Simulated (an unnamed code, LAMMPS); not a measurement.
**A frame of liquid Al2O3 from 2400 K, run at 300 K (105 atoms) in motion**

How do the atoms of a frame of liquid Al2O3 from 2400 K, run at 300 K (105 atoms) move, and what local order do they keep?

Method: Kohn-Sham DFT, PBE, PAW (set soft_2), plane waves, in the unnamed code.

### Step 1. The starting structure

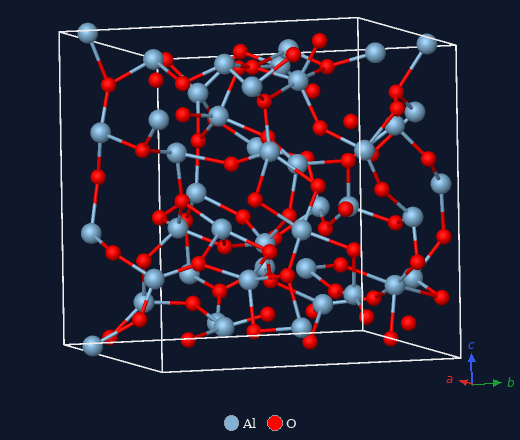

The starting structure, seen slightly off an axis (aluminium light blue, oxygen red). Bonds to atoms that aren't drawn are left out. Some periodic images of atoms are drawn too.

The cell holds 105 atoms: 42 Al and 63 O. Cell: a = 10.676 Å, b = 10.676 Å, c = 10.676 Å, α = 90.0°, β = 90.0°, γ = 90.0°. 105 atoms (42 Al, 63 O) placed at random at 2.92 g/cm³, melted at 4500 K for 20 ps at fixed volume with the Morse and Coulomb pair potential with partial charges (Pedone, Malavasi, Menziani, Cormack and Segre, J. Phys. Chem. B 110, 11780 (2006)). Snapshot at the end of a hold of 20 ps at 2400 K and fixed volume.

Before any run, some limits are plain. The network of bonds at the start is that of the classical potential that made the cell. The cell was made at 2400 K but the dynamics is set to 300 K: the trajectory isn't one at 2400 K. The Brillouin zone is sampled at Γ only, in a cell whose shortest periodic width is 11 Å.

### Step 2. Single point at the start

The forces at the start show how far the geometry lies from a minimum of this functional.

The input, input.yaml:

```yaml
crystal:
  lattice:
    - [10.6756, 0.0, 0.0]
    - [0.0, 10.6756, 0.0]
    - [0.0, 0.0, 10.6756]
  atoms:
    - { symbol: Al, position: [0.60576, 0.88668, 0.61649] }
    - { symbol: Al, position: [0.84633, 0.25531, 0.21184] }
    - { symbol: Al, position: [0.17458, 0.59835, 0.1749] }
    - { symbol: Al, position: [0.10382, 0.3831, 0.30899] }
    [... 95 atom lines left out ...]
    - { symbol: O, position: [0.89834, 0.23982, 0.61943] }
    - { symbol: O, position: [0.60129, 0.73843, 0.69417] }
    - { symbol: O, position: [0.05534, 0.527, 0.16661] }
    - { symbol: O, position: [0.74037, 0.4848, 0.57822] }
    - { symbol: O, position: [0.51037, 0.91196, 0.49784] }
    - { symbol: O, position: [0.99815, 0.94907, 0.39056] }
kpoints:
  mp_grid: { grid: [1, 1, 1] }
hamiltonian:
  xc: pbe
scf:
  occupations: { method: fermi_dirac, width: 0.207 }
output:
  forces: true
```

Command:

```
$ dft run input.yaml --threads 4 --pin off --max-ram 8192MiB --backend cpu --events-out ev --progress --plain --runs-dir out
```

Elapsed: 13 s, on 4 threads of Arm Neoverse V2, shared host; peak memory 1.4 GiB; 49 s of CPU time.

Numbers from this run:

```
free energy            : -58415.2648 eV
free energy per atom   : -556.3359 eV/atom
SCF cycles             : 10
r.m.s. force component : 2.735 eV/Å
longest force          : 12.76 eV/Å
Fermi energy           : 6.38 eV
```

The r.m.s. force component of 2.7 eV/Å sets the starting point.

Neighbours are counted within 2.49 Å (O-Al).

Length of the force by element and coordination:

| element | coordination | atoms | mean length of the force (eV/Å) | spread | least | most |
| --- | --- | --- | --- | --- | --- | --- |
| Al | all | 42 | 4.53 | 2.34 | 0.600 | 9.80 |
| Al | 3 | 1 | 7.82 | 0 | 7.82 | 7.82 |
| Al | 4 | 25 | 4.49 | 2.17 | 0.600 | 9.80 |
| Al | 5 | 15 | 4.43 | 2.59 | 1.31 | 9.62 |
| Al | 6 | 1 | 3.80 | 0 | 3.80 | 3.80 |
| O | all | 63 | 3.74 | 2.47 | 0.414 | 12.8 |
| O | 2 | 13 | 3.61 | 3.21 | 0.745 | 12.4 |
| O | 3 | 42 | 3.80 | 2.03 | 0.996 | 12.8 |
| O | 4 | 8 | 3.64 | 3.13 | 0.414 | 10.4 |

### Step 3. Dynamics started at 300 K

A Langevin thermostat couples each atom to a heat bath, at the price of damped dynamics. The time step is 1.0 fs.

Edit input.yaml of step 2 so:

```diff
@@ -15 +15,8 @@
   forces: true
+md:
+  timestep: 1.0
+  n_steps: 270
+  ensemble: nvt_langevin
+  temperature: 300
+  initial_velocities: maxwell_boltzmann
+  seed: 6856
```

Run time: 43 min. Hardware: 4 threads; peak memory 1.6 GiB; 2.7 h of CPU time.

The program notes that it switched symmetry off.

Rows from the run:

| time (fs) | T (K) | potential (meV/atom) |
| --- | --- | --- |
| 0.0 | 297 | 0.0 |
| 18.0 | 1374 | -184.1 |
| 36.0 | 1324 | -231.2 |
| 54.0 | 1102 | -241.3 |
| 72.0 | 1122 | -268.4 |
| 90.0 | 1074 | -293.2 |
| 108.0 | 910 | -313.3 |
| 126.0 | 801 | -321.1 |
| 144.0 | 710 | -326.0 |
| 162.0 | 622 | -331.5 |
| 180.0 | 725 | -359.1 |
| 198.0 | 611 | -357.0 |
| 216.0 | 553 | -362.4 |
| 234.0 | 568 | -372.3 |
| 252.0 | 567 | -387.4 |
| 270.0 | 500 | -391.8 |

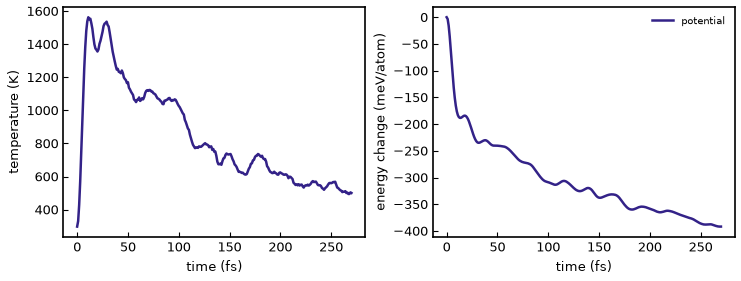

Temperature and energies against time.

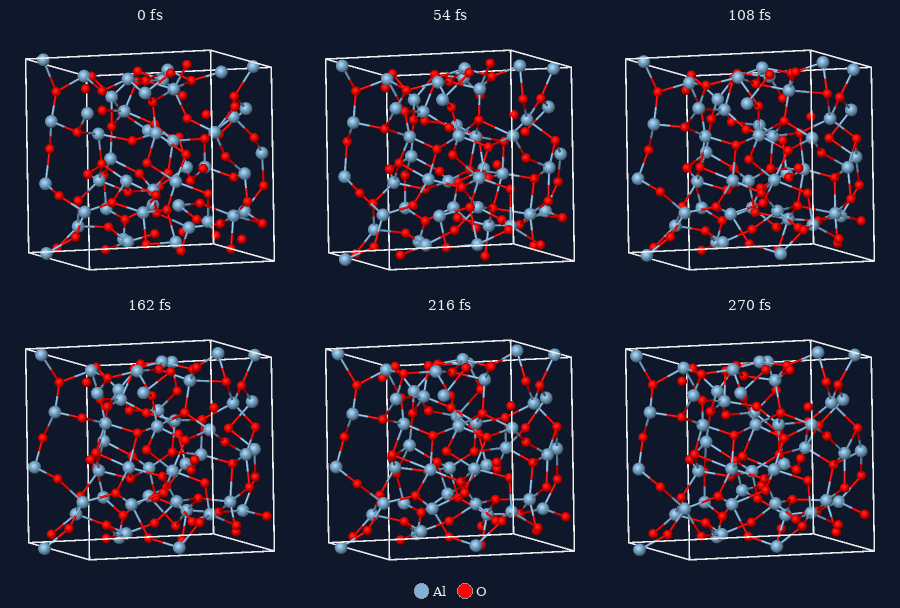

6 frames of the run. Bonds to atoms that aren't drawn are left out.

Mean square displacement from the first frame to the last: Al 0.31 Å², O 0.26 Å².

Table of mean square displacement by time lag:

| time lag (fs) | Al (Å²) | O (Å²) |
| --- | --- | --- |
| 1.0 | 8.1e-5 | 1.3e-4 |
| 17.0 | 0.0197 | 0.0302 |
| 28.0 | 0.0415 | 0.0594 |
| 45.0 | 0.0693 | 0.0914 |
| 62.0 | 0.0920 | 0.115 |
| 73.0 | 0.106 | 0.127 |
| 90.0 | 0.128 | 0.146 |
| 107.0 | 0.147 | 0.163 |
| 118.0 | 0.157 | 0.172 |
| 135.0 | 0.168 | 0.184 |

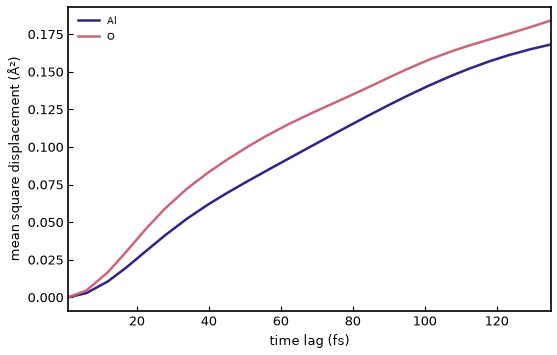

Mean square displacement, plotted against time lag.

Over the second half of 270 fs the temperature averages 612 K, falling from about 680 to 531 K (means over the first and last quarter of that half). From first frame to last Al has the largest mean square displacement, 0.31 Å² at the end; the farthest move is 1.05 Å. The mean temperature of 612 K lies well off the 300 K of the input, so the thermostat hasn't yet brought the run to equilibrium. The count of bonds goes from 184 in the first frame to 189 in the last, by one set of cutoffs: 12 pairs passed out of them and 17 came within. The run spans 0.27 ps, too short for its means to be equilibrium values.

### Step 4. Structure statistics late in the run

The g(r) is a mean over the second half; what follows it is taken at the last frame.

Bonds before and after, by the cutoffs listed below:

| pair | bonds before | bonds after | mean before (Å) | mean after (Å) | spread before (Å) | spread after (Å) |
| --- | --- | --- | --- | --- | --- | --- |
| O-Al | 184 | 189 | 1.884 | 1.868 | 0.217 | 0.140 |

Density 2.92 g/cm³, 11.59 Å³ an atom.

Mean of 14 frames. g(r), total and by pair (bins of 0.2 Å):

| r (Å) | total | O-O | O-Al | Al-Al |
| --- | --- | --- | --- | --- |
| 1.60 | 0.28 | 0.00 | 0.58 | 0.00 |
| 1.80 | 3.30 | 0.00 | 6.87 | 0.00 |
| 2.00 | 0.98 | 0.00 | 2.04 | 0.00 |
| 2.20 | 0.19 | 0.04 | 0.36 | 0.00 |
| 2.40 | 0.30 | 0.60 | 0.16 | 0.02 |
| 2.60 | 0.74 | 1.67 | 0.16 | 0.40 |
| 2.80 | 1.29 | 2.64 | 0.26 | 1.31 |
| 3.00 | 1.38 | 2.38 | 0.41 | 2.10 |
| 3.20 | 1.25 | 1.38 | 0.64 | 2.83 |
| 3.40 | 0.99 | 0.74 | 0.87 | 1.90 |
| 3.60 | 0.85 | 0.55 | 1.11 | 0.75 |
| 3.80 | 0.84 | 0.55 | 1.18 | 0.51 |
| 4.00 | 0.92 | 0.57 | 1.33 | 0.52 |
| 4.20 | 1.04 | 0.57 | 1.56 | 0.56 |
| 4.40 | 1.07 | 0.72 | 1.49 | 0.61 |
| 4.60 | 1.03 | 0.95 | 1.17 | 0.77 |
| 4.80 | 1.06 | 1.16 | 1.01 | 0.97 |
| 5.00 | 0.97 | 1.29 | 0.70 | 1.04 |
| 5.20 | 0.99 | 1.33 | 0.65 | 1.27 |

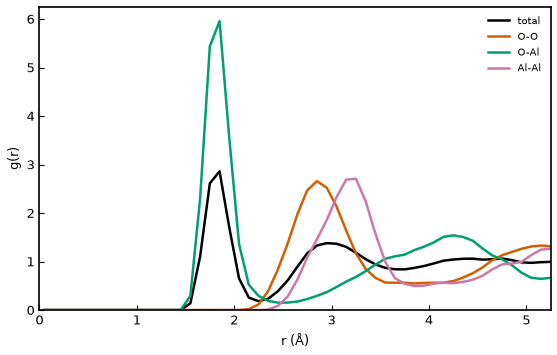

Pair distribution functions, lightly smoothed.

Bonds by pair of elements; cutoffs follow the first minimum of g(r), held within bounds set by covalent radii, and pairs that aren't listed don't count as bonded:

| pair A-B | cutoff (Å) | bonds | mean length (Å) | spread (Å) | shortest (Å) | B about A | A about B |
| --- | --- | --- | --- | --- | --- | --- | --- |
| O-Al | 2.48 | 189 | 1.87 | 0.14 | 1.66 | 3 | 4.5 |

How many atoms have how many bonded neighbours:

| element | mean | 2 | 3 | 4 | 5 | 6 |
| --- | --- | --- | --- | --- | --- | --- |
| Al | 4.5 | 0 | 0 | 24 | 15 | 3 |
| O | 3 | 5 | 53 | 5 | 0 | 0 |

Bond angles, per cent of each kind in bins of 5°:

| angle (°) | O-Al-O | Al-O-Al |
| --- | --- | --- |
| 65–70 | 0.6 | 0.0 |
| 70–75 | 1.8 | 0.0 |
| 75–80 | 5.0 | 0.0 |
| 80–85 | 7.4 | 2.6 |
| 85–90 | 8.3 | 3.1 |
| 90–95 | 9.1 | 7.7 |
| 95–100 | 10.0 | 10.3 |
| 100–105 | 9.7 | 7.7 |
| 105–110 | 10.3 | 5.1 |
| 110–115 | 8.8 | 7.2 |
| 115–120 | 7.7 | 11.9 |
| 120–125 | 4.4 | 14.9 |
| 125–130 | 3.5 | 8.8 |
| 130–135 | 2.1 | 10.8 |
| 135–140 | 2.1 | 5.7 |
| 140–145 | 1.5 | 1.6 |
| 145–150 | 0.9 | 0.5 |
| 150–155 | 0.6 | 0.5 |
| 155–160 | 2.1 | 0.5 |
| 160–165 | 1.2 | 0.5 |
| 165–170 | 1.2 | 0.5 |
| 170–175 | 1.2 | 0.0 |
| 175–180 | 0.6 | 0.0 |

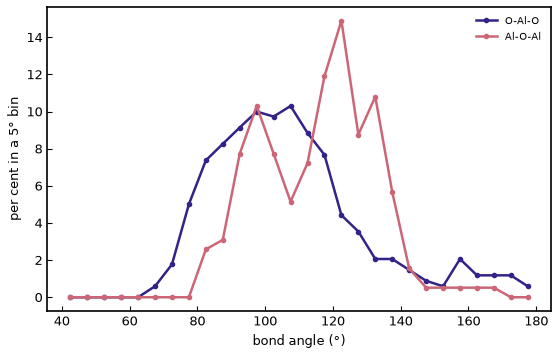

Distributions of the most common bond angles.

Bond angles (no mean is given where the spread exceeds 20°):

| angle | count | mean (°) | spread (°) |
| --- | --- | --- | --- |
| O-Al-O | 339 | - | - |
| Al-O-Al | 194 | 116 | 16.9 |

Oxygen atoms by the number of network formers (Si, P, Ge, B, Al, As, Ga) bound to them:

| network formers bound to O | O atoms | per cent |
| --- | --- | --- |
| 0 | 0 | 0 |
| 1 | 0 | 0 |
| 2 | 5 | 7.9 |
| 3 | 53 | 84.1 |
| 4 | 5 | 7.9 |

Network units: each former by its oxygen neighbours and how many of them bridge to another former:

| former | O neighbours | bridging O | atoms |
| --- | --- | --- | --- |
| Al | 4 | 4 | 24 |
| Al | 5 | 5 | 15 |
| Al | 6 | 6 | 3 |

Bond length by coordination (bonds to H left out):

| element | coordination | atoms | mean bond length (Å) |
| --- | --- | --- | --- |
| Al | 4 | 24 | 1.80 |
| Al | 5 | 15 | 1.91 |
| Al | 6 | 3 | 2.05 |
| O | 2 | 5 | 1.74 |
| O | 3 | 53 | 1.86 |
| O | 4 | 5 | 2.00 |

Rings of the network by King's shortest-path rule, up to 12 atoms, one path for each pair of neighbours; H, halogens, alkali and alkaline-earth atoms are left out, and the last column divides by all other atoms, bonded or not:

| ring size (atoms) | rings | per network atom |
| --- | --- | --- |
| 4 | 28 | 0.267 |
| 6 | 57 | 0.543 |
| 8 | 100 | 0.952 |
| 10 | 26 | 0.248 |

First main peaks of g(r), for some of the pairs, lie near 2.8 Å (O-O), 1.8 Å (O-Al) and 3.2 Å (Al-Al). With the cutoffs above, 57 % of Al atoms have 4 and 84 % of O atoms have 3 bonded neighbours. 8 % of the oxygens bridge two formers (Al) and 0 % are non-bridging; 84 % join three; 8 % join four. The commonest Al unit has 4 oxygens, 4 of them shared with other formers (24 of 42 atoms). Bonds at O atoms with 2 neighbours average 1.74 Å, against 2.00 Å at those with 4. Rings of 8 atoms are the most common (47 % of those counted); sizes run from 4 to 10.

### Step 5. Single point at the last frame

The last frame is solved once more, with the analyses that the dynamics left out.

The input, input.yaml:

```yaml
crystal:
  lattice:
    - [10.6756, 0.0, 0.0]
    - [0.0, 10.6756, 0.0]
    - [0.0, 0.0, 10.6756]
  atoms:
    - { symbol: Al, position: [0.67174, 0.89078, 0.59798] }
    - { symbol: Al, position: [0.76588, 0.22932, 0.18501] }
    - { symbol: Al, position: [0.22631, 0.59682, 0.18436] }
    - { symbol: Al, position: [0.15608, 0.34175, 0.32962] }
    [... 95 atom lines left out ...]
    - { symbol: O, position: [0.876, 0.256, 0.64722] }
    - { symbol: O, position: [0.5976, 0.70161, 0.67369] }
    - { symbol: O, position: [0.05803, 0.51813, 0.13214] }
    - { symbol: O, position: [0.66861, 0.47107, 0.56197] }
    - { symbol: O, position: [0.52809, 0.92645, 0.54999] }
    - { symbol: O, position: [0.98909, 0.93355, 0.3934] }
kpoints:
  mp_grid: { grid: [1, 1, 1] }
hamiltonian:
  xc: pbe
scf:
  occupations: { method: fermi_dirac, width: 0.207 }
output:
  forces: true
  stress: true
  populations: true
  dos:
    method: { smearing: { sigma: 0.1 } }
    de: 0.1
    projected: { site_lists: { Al: [Al], O: [O] } }
  eigenvalues: true
  write_density: true
  write_potential: true
  volumetric_format: npy
```

It took 21 s on 4 threads; peak memory 1.5 GiB.

Read from the output:

* free energy: -58456.4060 eV
* free energy per atom: -556.7277 eV/atom
* SCF cycles: 9
* pressure: -1.837 GPa
* r.m.s. force component: 0.7746 eV/Å
* longest force: 2.845 eV/Å
* Fermi energy: 6.375 eV
* gap (highest filled to lowest empty level): 2.903 eV
* spilling of the projection: 0.00848

Neighbours are counted within 2.48 Å (O-Al), the cutoffs taken from the dynamics.

Length of the force by element and coordination:

| element | coordination | atoms | mean length of the force (eV/Å) | spread | least | most |
| --- | --- | --- | --- | --- | --- | --- |
| Al | all | 42 | 1.27 | 0.502 | 0.546 | 2.73 |
| Al | 4 | 24 | 1.39 | 0.524 | 0.546 | 2.73 |
| Al | 5 | 15 | 1.10 | 0.417 | 0.602 | 2.11 |
| Al | 6 | 3 | 1.11 | 0.428 | 0.791 | 1.72 |
| O | all | 63 | 1.18 | 0.608 | 0.285 | 2.85 |
| O | 2 | 5 | 1.32 | 0.368 | 0.872 | 1.97 |
| O | 3 | 53 | 1.19 | 0.636 | 0.285 | 2.85 |
| O | 4 | 5 | 0.880 | 0.357 | 0.314 | 1.37 |

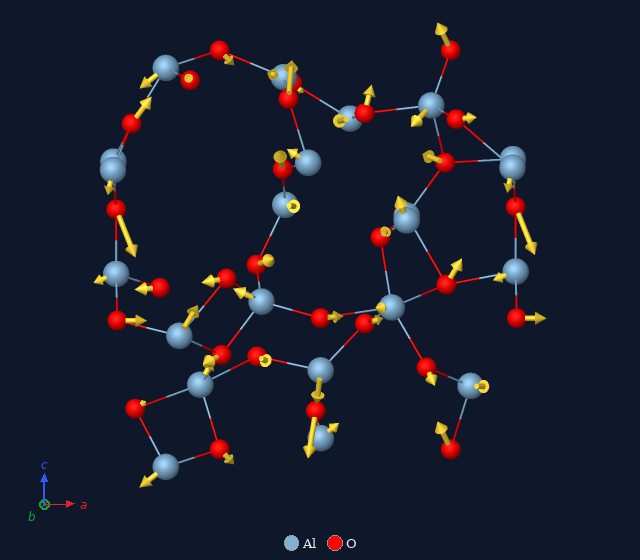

Forces as arrows; the longest in the cell is 2.85 eV/Å. Drawn is a slice 4 Å thick, seen along the normal of the ac plane.

Löwdin charges by element and coordination (they lack the spilled electrons, 0.041 e an atom on average):

| element | coordination | atoms | mean charge (e) | spread | least | most |
| --- | --- | --- | --- | --- | --- | --- |
| Al | all | 42 | 1.34 | 0.0301 | 1.28 | 1.44 |
| Al | 4 | 24 | 1.36 | 0.0295 | 1.29 | 1.44 |
| Al | 5 | 15 | 1.33 | 0.0191 | 1.28 | 1.36 |
| Al | 6 | 3 | 1.31 | 0.0045 | 1.31 | 1.32 |
| O | all | 63 | -0.828 | 0.019 | -0.867 | -0.779 |
| O | 2 | 5 | -0.851 | 0.011 | -0.867 | -0.835 |
| O | 3 | 53 | -0.829 | 0.0152 | -0.867 | -0.788 |
| O | 4 | 5 | -0.791 | 0.0099 | -0.801 | -0.779 |

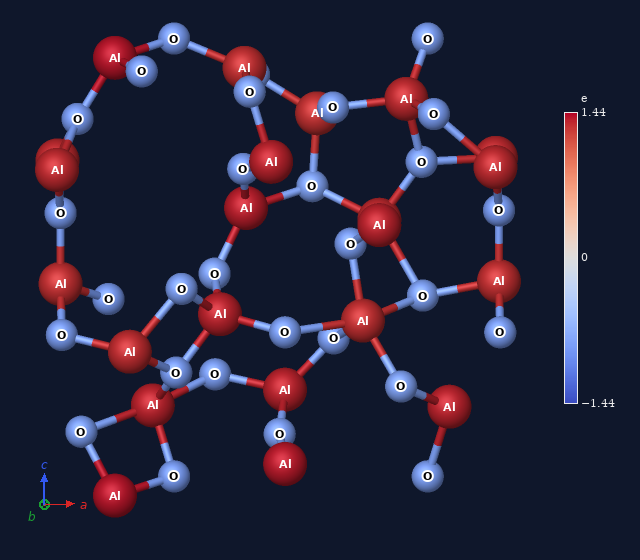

Atoms coloured by Löwdin charge. Drawn is a slice 4 Å thick, seen along the normal of the ac plane.

Density of states as counts of states in windows of 1 eV (from the Fermi level), total and the larger projections:

| from (eV) | to (eV) | total | O p | Al p | Al s |
| --- | --- | --- | --- | --- | --- |
| -14 | -9 | 0.0 | 0.0 | 0.0 | 0.0 |
| -9 | -8 | 14.5 | 10.7 | 1.0 | 2.5 |
| -8 | -7 | 39.5 | 29.7 | 3.2 | 5.5 |
| -7 | -6 | 50.3 | 39.3 | 6.7 | 2.9 |
| -6 | -5 | 62.3 | 51.4 | 7.5 | 1.7 |
| -5 | -4 | 68.7 | 60.7 | 5.5 | 0.9 |
| -4 | -3 | 76.6 | 71.4 | 3.1 | 0.4 |
| -3 | -2 | 57.0 | 54.5 | 1.3 | 0.1 |
| -2 | -1 | 9.1 | 8.7 | 0.2 | 0.0 |
| -1 | 1 | 0.0 | 0.0 | 0.0 | 0.0 |
| 1 | 2 | 2.0 | 0.0 | 0.1 | 1.2 |
| 2 | 3 | 2.0 | 0.3 | 0.7 | 0.7 |
| 3 | 4 | 12.0 | 2.0 | 4.3 | 2.9 |
| 4 | 5 | 22.2 | 3.5 | 10.2 | 4.1 |

Between -21 and -14 eV lie 126 more states.

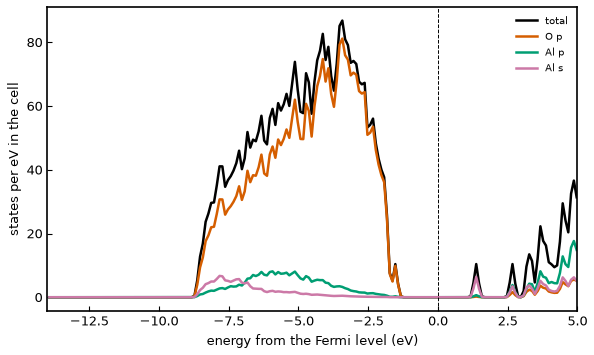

Total and projected density of states, with the broadening of the input.

The levels nearest the highest filled one (over half full), pooled over k-points and spins:

| level less the highest filled one (eV) | occupation |
| --- | --- |
| -0.478 | 2 |
| -0.443 | 2 |
| -0.413 | 2 |
| -0.325 | 2 |
| -0.296 | 2 |
| 0 | 2.00 |
| 2.90 | 0.003 |
| 4.20 | 0 |
| 4.74 | 0 |
| 4.89 | 0 |
| 5.17 | 0 |
| 5.20 | 0 |

Mean Löwdin charges: Al +1.34, O -0.83 e (they miss 0.85 % of the electrons, so they add up to more than the cell's charge). The largest share in the top eV of filled states is O p (97 % of the projected weight), and in the lowest eV of empty states Al s (63 % of the projected weight).

### Step 6. What came out

```
mean temperature, second half                    : 611.5 K
temperature swing, second half                   : 73.01 K
free energy per atom                             : -556.7277 eV/atom
pressure                                         : -1.837 GPa
r.m.s. force component                           : 0.7746 eV/Å
gap (highest filled to lowest empty level) : 2.903 eV
wall time of the 3 DFT runs                      : 43 min
```

What this shows: Over the second half of 270 fs the temperature averages 612 K, falling from about 680 to 531 K (means over the first and last quarter of that half). The mean temperature of 612 K lies well off the 300 K of the input, so the thermostat hasn't yet brought the run to equilibrium. The count of bonds goes from 184 in the first frame to 189 in the last, by one set of cutoffs: 12 pairs passed out of them and 17 came within. The run spans 0.27 ps, too short for its means to be equilibrium values. With the cutoffs above, 57 % of Al atoms have 4 and 84 % of O atoms have 3 bonded neighbours. 8 % of the oxygens bridge two formers (Al) and 0 % are non-bridging; 84 % join three; 8 % join four.

Between filled and empty levels lie 2.90 eV (at Γ alone); a semilocal functional tends to put such gaps too low. In a disordered cell it changes from sample to sample and from frame to frame.

**Limits.** The network of bonds at the start is that of the classical potential that made the cell; in DFT 12 of its 184 bonded pairs passed out of the cutoffs and 17 came within them. The pressure of -1.8 GPa is that of one thermal frame at a volume set beforehand, without the kinetic term.

[Logs are printed without paths, hosts, clocks, repeated set-up lines and the standing remarks that a program may print on its own settings, such as how far it seeks lower states.]

[Hosts, paths, dates, database ids (printed as entryN), source tags and the programs' standing remarks are cut or masked in the printed files.]
